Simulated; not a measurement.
# Angle-resolved view of the (100) face of fcc Ni (8-atom slab), part 2 of 2

Wanted: the bands by layer, the work function or ionisation potential, and valence spectra of the (100) face of fcc Ni (8-atom slab).

From the literature, measured:
- Work function, clean Ni(100): 5.2 eV (UPS, spectrum width with He I; sputtered and annealed single crystal in ultra high vacuum). “Adsorption of Carbon Dioxide on Mono-Layer Thick Oxidized Samarium Films on Ni(100)”, 2021, pmc:8401028.

DFT, PBEsol, plane-wave PAW, default files, scalar-relativistic.

So far, work function, upper face (eV): step 3 (relaxation) 5.02.

## Step 4: Bands by layer

The main run: bands along the zone's path, each state's share in the top and middle regions, the DOS and the planar potential.

File input.yaml:

```yaml
crystal:
  lattice:
    - [2.491752373, 0.0, 0.0]
    - [-2.491752373, 2.491752373, 0.0]
    - [0.0, 0.0, 25.333545]
  atoms:
    - { symbol: Ni, position: [1.0, 1.0, 0.7332877697], spin: 1.0 }
    - { symbol: Ni, position: [1.0, 0.5, 0.6690294446], spin: 1.0 }
    - { symbol: Ni, position: [1.0, 1.0, 0.6015184451], spin: 1.0 }
    - { symbol: Ni, position: [1.0, 0.5, 0.534774742], spin: 1.0 }
    - { symbol: Ni, position: [1.0, 1.0, 0.465225258], spin: 1.0 }
    - { symbol: Ni, position: [1.0, 0.5, 0.3984815549], spin: 1.0 }
    - { symbol: Ni, position: [1.0, 1.0, 0.3309705554], spin: 1.0 }
    - { symbol: Ni, position: [1.0, 0.5, 0.2667122303], spin: 1.0 }
magnetization:
  spin_polarized: true
kpoints:
  mp_grid: { grid: [20, 20, 1] }
scf:
  occupations: { method: fermi_dirac, width: 0.05 }
  n_extra_bands: 8
hamiltonian:
  xc: pbesol
  pseudopotentials: { kind: paw }
output:
  forces: true
  write_potential: true
  volumetric_format: []
  efg: { contact_densities: true }
  dos:
    projected: true
    de: 0.05
    e_range: [-30, 12]
    method: { smearing: { sigma: 0.15, scheme: gaussian } }
  eigenstates:
    kpoints:
      - [0.5, 0.0, 0.0]
      - [0.45833333, 0.0, 0.0]
      - [0.41666667, 0.0, 0.0]
      - [0.375, 0.0, 0.0]
      - [0.33333333, 0.0, 0.0]
      - [0.29166667, 0.0, 0.0]
      # [... 29 more points ...]
      - [0.05555556, 0.05555556, 0.0]
      - [0.02777778, 0.02777778, 0.0]
    e_range: [-8.0, 4.0]
    unfold:
      supercell_matrix: [[1, 0, 0], [0, 1, 0], [0, 0, 1]]
      layers:
        axis: 3
        edges: [0.108818, 0.364726, 0.401986, 0.598014, 0.635273, 0.891181]
```

Launch:

```sh
> dft run input.yaml --threads 4 --pin off --max-ram 12288MiB --backend cpu --events-out ev --progress --plain --runs-dir out
```

Numbers of over 12 decimals in the logs are rounded to 6 here.

The log of the run:

```text
[...]
Crystal: 8 atoms, lattice volume = 157.292 Å³
Basis set: ecut = 420 eV, 3053 PW (Γ), exchange–correlation on 36×48×360 points (8 copies of the dense FFT grid, shifted against one another)
Bands: 80, of which v1, the nominal top of the filled ones, is band 72 counted from 1 (71 counted from 0)
Symmetry: 16 space group operations
[...]
k-points: 66 of 400
[...]
Starting moments: Σ|m| = 8 μB on 8 of 8 sites
[...]
SCF iter   1: F=—  HF=-46429.752038 eV  |F-HF|=—  |Δ(HF+E_count)|=         —  Δρ=2.94e-2 (↑2.31e-2 ↓2.94e-2)  dr2=8.44e0  dr2_m=2.24e-1  M=7.153 μB ∫|m|=7.446 μB  β_m=0.30  ethr=3.10e-3  ⟨swp⟩=6.8  Hψ=45951  notcnv=0
[...]
SCF iter  14: F=-46437.736926 eV  HF=-46437.736926 eV  |F-HF|=8.12e-9  |Δ(HF+E_count)|=   9.64e-8  Δρ=3.33e-6 (↑1.00e-6 ↓3.33e-6)  dr2=2.63e-8  dr2_m=5.02e-9  M=5.235 μB ∫|m|=5.917 μB  ethr=2.82e-11  ⟨swp⟩=10.8  Hψ=92017  notcnv=0
SCF 1 converged in 14 iterations: F = -46437.736926 eV  dr2 = 2.63e-8
[...]
SCF converged after 14 iterations
Magnetization: 5.2349 μB (74.6175 up, 69.3825 down)
Absolute magnetization: 5.9231 μB (∫|ρ↑−ρ↓|, with the PAW one-centre terms)
[...]
Per-site moments (μB) at R_I (Å): [(0.754520, 0.989522), (0.684055, 0.989522), (0.674745, 1.007328), (0.655462, 1.007328), (0.655462, 1.007328), (0.674745, 1.007328), (0.684055, 0.989522), (0.754520, 0.989522)]
Free energy (F): -46437.736926 eV
[...]
Internal energy: -46437.624548 eV  (E = F + TS)
E sigma→0 (E₀):  -46437.680737 eV
Entropy (-TS):   -0.112378 eV (-14.047 meV/atom)
Fermi energy:    7.774992 eV
[...]
--- Forces (eV/Å), atoms counted from 1 ---
  atom   1  Ni     0.00000000     0.00000000    -0.00448181
  atom   2  Ni    -0.00000000     0.00000000     0.00348819
  atom   3  Ni     0.00000000     0.00000000    -0.00386549
  atom   4  Ni    -0.00000000     0.00000000    -0.34874496
  atom   5  Ni     0.00000000     0.00000000     0.34874496
  atom   6  Ni     0.00000000     0.00000000     0.00386549
  atom   7  Ni     0.00000000     0.00000000    -0.00348819
  atom   8  Ni     0.00000000     0.00000000     0.00448181
  max |Σ_I F_I| component: 4.34e-18 eV/Å
--- PAW observables at the nuclei: V_zz in 10²¹ V/m², potentials from the cell's mean, atoms counted from 1 ---
  atom   1  Ni V_zz =    +0.087131   η = 0.0000   by run symmetry: allowed
            electrostatic potential = -3565.554722 V   contact ρ = 130129.305308 e/Å³   contact ρ_s (e/Å³): all electrons -1.267418, valence +0.931734
  atom   2  Ni V_zz =    -0.133911   η = 0.0000   by run symmetry: allowed
[...]
atom   3  Ni V_zz =    -0.063054   η = 0.0000   by run symmetry: allowed
[...]
atom   4  Ni V_zz =    -0.137787   η = 0.0000   by run symmetry: allowed
[...]
atom   5  Ni V_zz =    -0.137787   η = 0.0000   by run symmetry: allowed
[...]
atom   6  Ni V_zz =    -0.063054   η = 0.0000   by run symmetry: allowed
[...]
atom   7  Ni V_zz =    -0.133911   η = 0.0000   by run symmetry: allowed
[...]
atom   8  Ni V_zz =    +0.087131   η = 0.0000   by run symmetry: allowed
[...]
--- Band table (eV; the first three rows and the last of 132) ---
  k-point 0 ↑: bands = [... 68 lower, 6.8581, 6.8581, 6.9491, 7.0933, 7.1394, 7.1394, 7.1750, 7.2147, ... 4 higher]
  k-point 1 ↑: bands = [... 68 lower, 6.7980, 6.8899, 7.0013, 7.0320, 7.1075, 7.1564, 7.1629, 7.1634, ... 4 higher]
  k-point 2 ↑: bands = [... 68 lower, 6.7456, 6.7751, 6.8878, 6.9740, 7.0174, 7.1195, 7.1560, 7.2537, ... 4 higher]
  k-point 65 ↓: bands = [... 68 lower, 8.1256, 8.1256, 8.3789, 8.3789, 10.3651, 10.3651, 11.4873, 11.4873, ... 4 higher]
```

Run time: 82 s. Hardware: 4 threads of Arm Neoverse V1, shared host; peak memory 1.5 GiB.

Numbers from this step:

* free energy: -46437.7369 eV
* energy at zero smearing: -46437.6807 eV
* smearing term TS: 0.1124 eV
* Fermi energy: 7.775 eV
* magnetization: 5.235 μB
* absolute magnetization: 5.923 μB
* site moments: 0.7545, 0.6841, 0.6747, 0.6555, 0.6555, 0.6747, 0.6841, 0.7545 μB
* zero of energy: Fermi level
* share of occupied states in no projected shell: 0.0218 of the occupied states in the window
* DOS at the Fermi level: 13.64 states/eV/cell
* work function, upper face: 5.017 eV
* work function, lower face: 5.017 eV

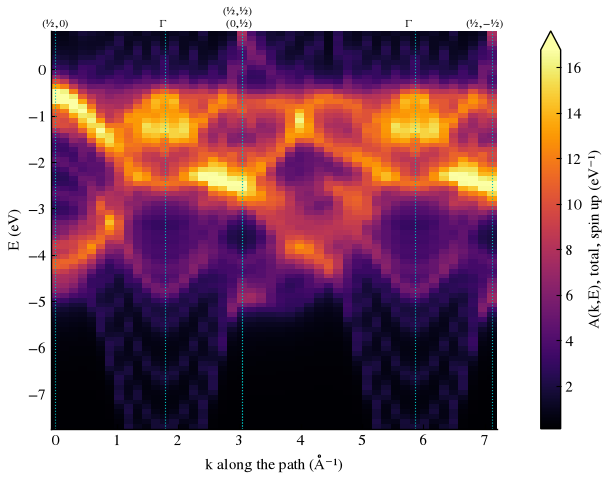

A(k,E), total, spin up over k along the path and E. Zero: Fermi level.

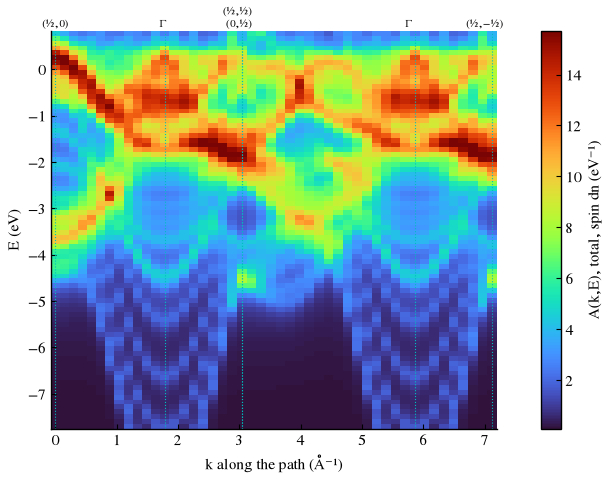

A(k,E), total, spin dn over k along the path and E. Zero: Fermi level.

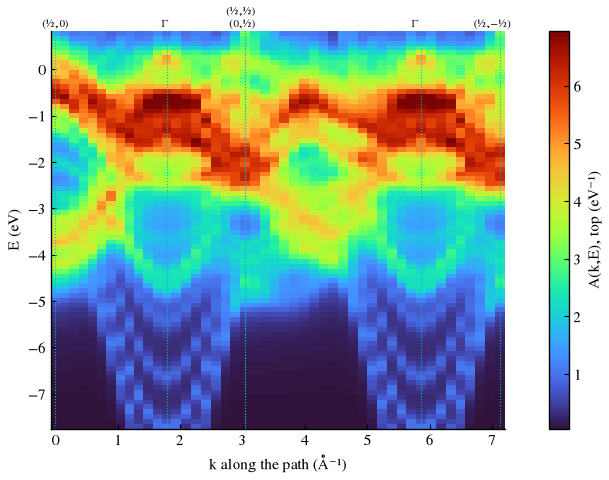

A(k,E), top over k along the path and E. Zero: Fermi level.

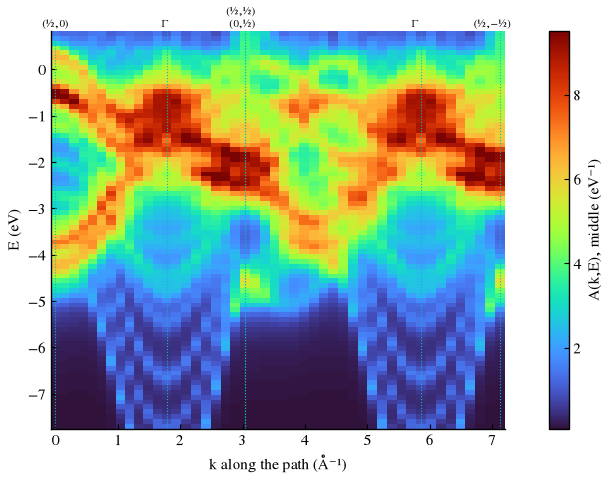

A(k,E), middle over k along the path and E. Zero: Fermi level.

Peaks of A(k,E) at the labelled points: for each region the eleven nearest the zero at most, each over 6 % of that point's highest, and the highest may be left out; weight and spread sum the levels within three half widths or 0.3 eV, so near peaks share levels. Peaks of the spectral function, the first 40 of 113 rows:

```
point  weight on  E (eV)  A (1/eV)  weight near the peak  rms spread of levels (eV)
(½,0)      total    -4.2     17.32                    20                      0.302
(½,0)      total   -3.74      18.7                    24                      0.367
(½,0)      total   -2.74       9.4                     8                      0.252
(½,0)      total   -2.02     8.612                     4                      0.048
(½,0)      total    -1.2     13.76                    14                      0.287
(½,0)      total   -0.54     28.63                    24                      0.217
(½,0)      total    0.22     18.16                    18                      0.284
(½,0)        top   -4.18     3.932                 4.515                        0.3
(½,0)        top   -3.74     4.578                 6.067                       0.37
(½,0)        top   -3.28     3.843                 4.782                      0.324
(½,0)        top   -2.74     2.279                 2.277                      0.248
(½,0)        top      -2     2.173                 1.009                      0.048
(½,0)        top    -1.2     3.499                 3.499                      0.273
(½,0)        top   -0.54     6.689                 6.341                      0.242
(½,0)        top    0.16     4.484                 5.202                      0.321
(½,0)     middle   -4.22     6.481                 8.681                      0.362
(½,0)     middle   -3.74     7.253                 8.695                      0.356
(½,0)     middle   -2.72     3.479                 2.546                      0.238
(½,0)     middle   -2.02     3.079                 1.442                      0.048
(½,0)     middle   -1.22     4.717                 3.066                      0.207
(½,0)     middle   -0.54     10.26                 7.738                      0.188
(½,0)     middle     0.3     6.477                 4.592                      0.141
    Γ      total   -6.64     3.687                     2                      0.007
    Γ      total   -5.44     4.249                     3                      0.283
    Γ      total   -4.42     8.582                     9                      0.287
    Γ      total   -3.66     7.308                     7                      0.344
    Γ      total   -2.46     15.16                    12                      0.246
    Γ      total   -1.72     22.56                    24                       0.28
    Γ      total    -1.3     25.87                    32                      0.336
    Γ      total   -0.64        28                    30                        0.3
    Γ      total     0.2     15.85                    13                      0.218
    Γ        top   -6.64     0.896                 0.483                      0.007
    Γ        top   -5.44     0.898                 0.444                      0.204
    Γ        top    -4.7      2.29                 2.161                      0.199
    Γ        top   -4.44     2.304                 2.453                      0.281
    Γ        top   -3.66       1.8                 1.731                      0.343
    Γ        top   -2.44      3.68                 2.976                      0.247
    Γ        top    -1.7     5.275                 6.106                      0.294
    Γ        top    -1.3     6.532                   7.6                      0.323
    Γ        top   -0.66     7.429                 7.417                      0.286
```

* holds the states left over by the projection beside any projected weight of its own. The DOS by E, zero at the Fermi level; read off at these points; values in states/eV/cell:

```
E (eV)  total    Ni 3d  Ni 4s   Ni 4p*
 -10.0      0        0      0        0
  -9.0  0.228   2.2e-4  0.227   7.2e-4
  -8.0  0.558  0.00701  0.546  0.00523
  -7.0  0.864   0.0433  0.808   0.0127
  -6.0   1.34    0.205   1.11   0.0265
  -5.0   3.46     1.67   1.72   0.0651
  -4.7   5.55     3.55   1.91   0.0950
  -4.0   11.1     9.43   1.39    0.244
  -3.0   12.9     12.1  0.323    0.479
  -2.7   16.0     15.0  0.420    0.616
  -2.0   19.0     17.8  0.535    0.607
  -1.0   21.9     21.1  0.491    0.300
  -0.7   26.0     25.2  0.503    0.281
   0.0   13.7     12.9  0.609    0.186
```

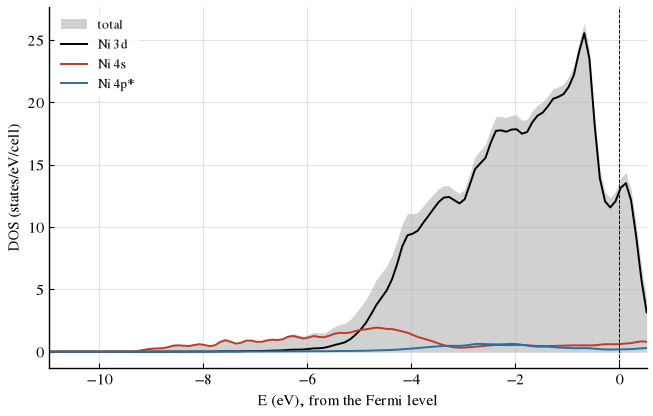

DOS, plotted against E.

This run's widths, added to any smearing of the DOS itself: Gaussian 0.6 eV, Lorentzian 0.2 eV plus 0.05 an eV of depth. Table of intensity by binding energy, zero at the Fermi level; values in % of the maximum within 13 eV:

```
binding energy (eV)  21.2 eV  60 eV  1486.7 eV  5950 eV
                 -1     2.99   2.95       3.03     3.40
                  0     37.4   37.3       37.7     40.8
                  1     99.7   99.7       99.6     99.6
                  2     84.3   81.6       85.0     88.5
                  3     62.6   58.7       63.9     70.1
                  4     41.3   38.1       44.5     72.6
                  5     13.1   11.7       16.9     55.3
                  6     3.52   3.09       6.26     35.4
                  7     1.58   1.36       3.56     24.8
                  8    0.881  0.753       2.19     16.3
                  9    0.527  0.464       1.11     7.38
                 10    0.339  0.314      0.475     1.91
```

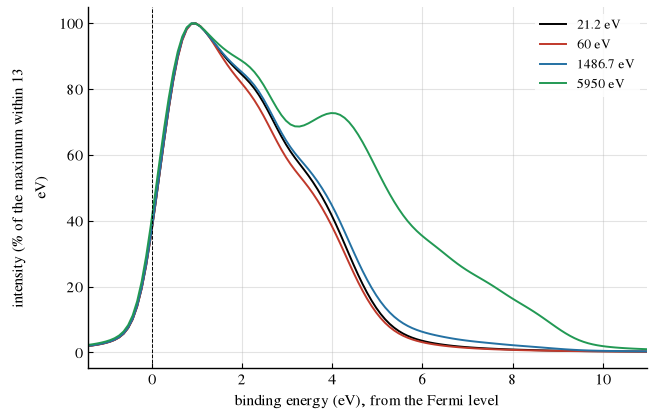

Intensity, plotted against binding energy.

Maxima picked by a test of local sharpness, so broad peaks and shoulders can be missing; peaks within 0.45 eV of a curve's cut are left out. Valence peaks, by row:

```
photon energy (eV)  binding energy (eV)  height (% of the maximum within 13 eV)  main shell  its share (%)
              21.2                 0.95                                     100       Ni 3d          99.52
                60                 0.95                                     100       Ni 3d          99.88
              1487                  0.9                                     100       Ni 3d          98.41
              5950                    4                                   72.69       Ni 4s          50.57
              5950                  0.9                                     100       Ni 3d          84.72
```

The planar mean, electrostatic potential oscillates, so the rows of the table below give means over windows of 1.69 Å about each position, cut where the curve ends. Its maxima inside the range that stand out by 2 % of the span (Å: eV): 7.6: -4.33, 9.3: -3.24, 11.0: -3.43, 12.7: -2.30, 14.4: -3.43, 16.0: -3.24, 17.7: -4.33. Its minima: 6.8: -17.3, 8.4: -17.4, 10.1: -17.4, 11.8: -17.4, 13.5: -17.4, 15.2: -17.4, 16.9: -17.4, 18.6: -17.3.

From the Fermi level. Table of planar mean, electrostatic potential by z; means over each step:

```
z (Å)  planar mean, electrostatic potential (eV)
 0.84                                       5.02
 2.54                                       5.02
 4.23                                       4.90
 5.92                                      -3.44
 7.61                                      -11.5
 9.30                                      -10.7
10.99                                      -10.9
12.68                                      -9.97
14.37                                      -10.9
16.05                                      -10.7
17.75                                      -11.5
19.44                                      -3.23
21.12                                       4.90
22.82                                       5.02
24.51                                       5.02
```

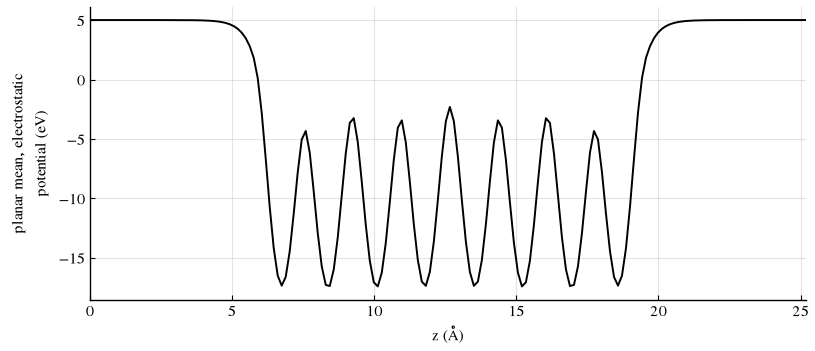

Planar mean, electrostatic potential, plotted against z.

Shapes are the site's partial DOS without matrix elements, which overweights lines from ligand s bands. Intensity, Ni L-alpha against emission energy less the core level's binding energy, zero at the Fermi level; read off at these points:

```
emission energy less the core level's binding energy (eV)  intensity, Ni L-alpha (% of the unpolarised maximum)
                                                      -10                                                 0.651
                                                       -9                                                 0.893
                                                       -8                                                  1.34
                                                       -7                                                  2.31
                                                       -6                                                  4.93
                                                       -5                                                  15.6
                                                       -4                                                  44.1
                                                       -3                                                  66.3
                                                       -2                                                  87.5
                                                       -1                                                  99.7
                                                        0                                                  40.9
                                                        1                                                  6.30
```

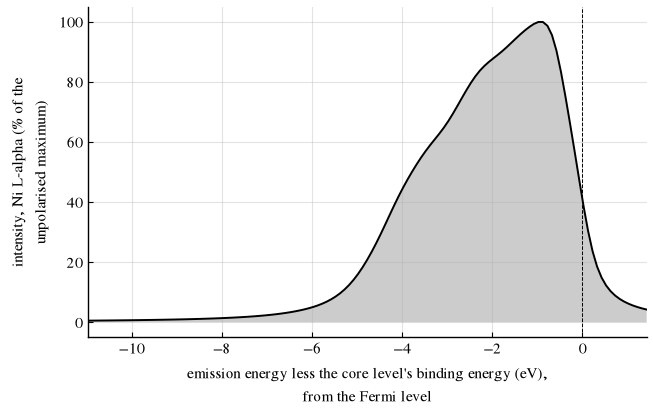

Intensity, Ni L-alpha, plotted against emission energy less the core level's binding energy.

Sums over each group's atoms; left-over states aren't shared out by site. Site centres, by row:

```
       group  element  shell  occupied states  centre of occupied part (eV)  centre up to the window's top (eV)
     layer 1       Ni     4s           0.9471                        -3.814                              -3.474
     layer 1       Ni     3d            8.846                        -1.713                              -1.564
     layer 2       Ni     4s           0.9328                        -5.232                              -4.935
     layer 2       Ni     3d            8.826                        -2.224                              -2.051
     layer 3       Ni     4s           0.9442                        -5.087                              -4.845
     layer 3       Ni     3d            8.831                         -2.16                              -1.993
      middle       Ni     4s            1.886                        -5.011                              -4.763
      middle       Ni     3d            17.66                        -2.095                              -1.935
other layers       Ni     4s            2.824                        -4.708                              -4.404
other layers       Ni     3d             26.5                        -2.032                              -1.868
```

Window up to 0.5 eV. Shell moments, by row:

```
element  shell  occupied states an atom  centre of occupied part (eV)  rms width of occupied part (eV)  centre up to the window's top (eV)  rms width up to the window's top (eV)
     Ni     4s                   0.9418                        -4.784                            2.134                              -4.492                                  2.388
     Ni    4p*                   0.2295                        -2.518                            1.324                              -2.306                                  1.479
     Ni     3d                    8.833                        -2.048                            1.275                              -1.885                                  1.362
```

The spectra weight each projected shell by its atomic cross section (Dirac–Hartree–Slater) and angular factor, for unpolarised light with the analyser at 60° from the beam. Broadening, on top of any smearing of the DOS itself: a Gaussian of 0.6 eV and a Lorentzian of 0.2 eV plus 0.05 times the binding energy (full widths), Fermi edge at 300 K. Each atom is damped by exp[−depth/(λ cos θ)], θ = 30° from the normal, λ from the universal curve. Curves are cut 10 eV under the photon energy, above any shell that the free atom's threshold puts out of reach, or at the lower edge of the window: 11 eV at 21.2 eV, 11 eV at 60 eV, 11 eV at 1486.7 eV and 11 eV at 5950 eV. A star in tables and legends marks shells that hold the states left over by the projection (2.2 % of the filled ones), a stand-in for orbitals that the files don't project on. Dipole terms alone, which is rough above 3 keV; no background, satellites or final-state effects.

Share of each shell in the spectrum's area (%), by photon energy:

```
shell  21.2 eV  60 eV  1486.7 eV  5950 eV
Ni 4s      0.7    0.4        5.7     41.9
Ni 3d     98.8   99.5       94.0     57.2
```

Cross sections used, in Mb an electron:

```
shell  21.2 eV  60 eV  1486.7 eV  5950 eV
Ni 4s    0.034  0.043     3.6e-4   1.9e-5
Ni 3d     0.56    1.1     6.8e-4   3.0e-6
```

Regions along c: top from 16.1 to 22.6 Å, middle from 10.2 to 15.1 Å.

The largest force component on a free atom is 0.004 eV/Å, so the atoms are at rest for these settings too. At the Fermi level the DOS is 13.64 states/eV a cell, and on the broadened curves Ni 3d holds 94 % of the total there.

## Step 5: Results

```yaml
work_function: 5.02 eV
ni_3d_centre_of_the_filled_part_above_minus_10_ev_from_the_plotted_curve_middle: -2.11 eV
ni_3d_centre_of_the_filled_part_above_minus_10_ev_from_the_plotted_curve_layer_1: -1.72 eV
ni_3d_centre_of_the_filled_part_above_minus_10_ev_from_the_plotted_curve_layer_3: -2.17 eV
```

The Fermi level of the (100) face of fcc Ni (8-atom slab) lies 5.02 eV below the vacuum. Only the strongest levels a point were stored, too few to count surface states. At 21.2 eV the valence spectrum has its highest listed peak within 10.6 eV at 0.9 eV (Ni 3d). At 1486.7 eV the valence spectrum has its highest listed peak within 10.6 eV at 0.9 eV (Ni 3d). The shell named is the one with most of the intensity, cross sections included, not always the one with most states there. In the main run, from 1486.7 eV towards hard X-rays the Ni 4s share grows by 36 points, as its cross section falls more slowly with photon energy than those of the shells it gains on. Against experiment, the work function is 5.02 eV here and 5.20 eV measured (“Adsorption of Carbon Dioxide on Mono-Layer Thick Oxidized Samarium Films on Ni(100)”, 2021, pmc:8401028), 0.18 eV lower in the calculation. The state is magnetic, reached from one typed start. Small or evenly spaced maxima in the DOS and spectra can be ripples of the k-mesh or the slab's few quantum-well levels. The slab's own atoms span 11.8 Å, so bulk bands appear as a few quantum-well levels, and states of the two faces can mix.

[Logs are printed without paths, hosts, clocks, repeated set-up lines and the standing remarks that a program may print on its own settings, such as how far it seeks lower states.]

[Hosts, paths, dates, database ids (printed as entryN), source tags and the programs' standing remarks are cut or masked in the printed files.]

[Maps of the electrostatic potential energy from the program leave out the sawtooth potential of an applied field or a dipole correction, so their vacuum need not be flat; work functions include it.]
